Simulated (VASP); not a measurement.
# Nb₃Sb: electron bands

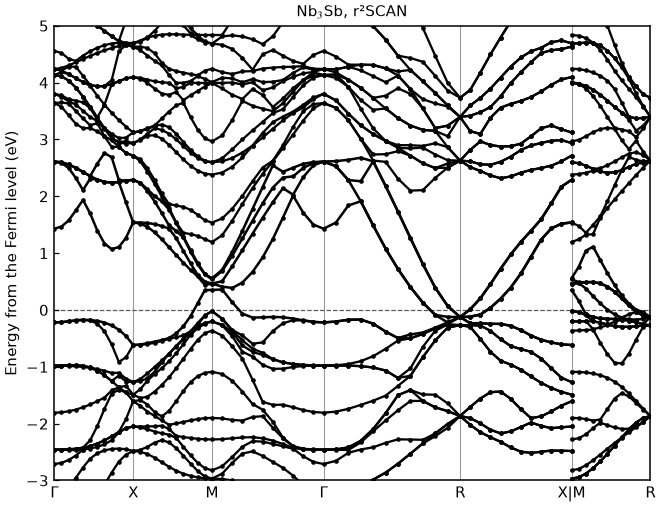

Nb₃Sb in the cubic space group Pm3̄n; a = 5.193 Å. The bands below were computed with r²SCAN in VASP (6 × 6 × 6 k-points). Dots are the computed points. Zero is the Fermi level.

There is no gap: five bands pass through the Fermi level on the path. The lowest of them runs from −0.62 eV at X to 0.36 eV between M and Γ (about 9 % of the way from M). Another, higher up, runs from −0.22 eV between R and Γ (about 9 % of the way from R) to 2.01 eV between Γ and M (about 27 % of the way from Γ). Spin–orbit coupling is left out; with Sb in the crystal it would split and shift some of these bands, gaps included.

Run time: 2.8 min on 8 MPI ranks of AMD EPYC 9R45 (Zen 5), shared host (VASP, SCF and bands, r2SCAN, Nb3Sb, 8 atoms, k-mesh 6×6×6, cutoff 400 eV).
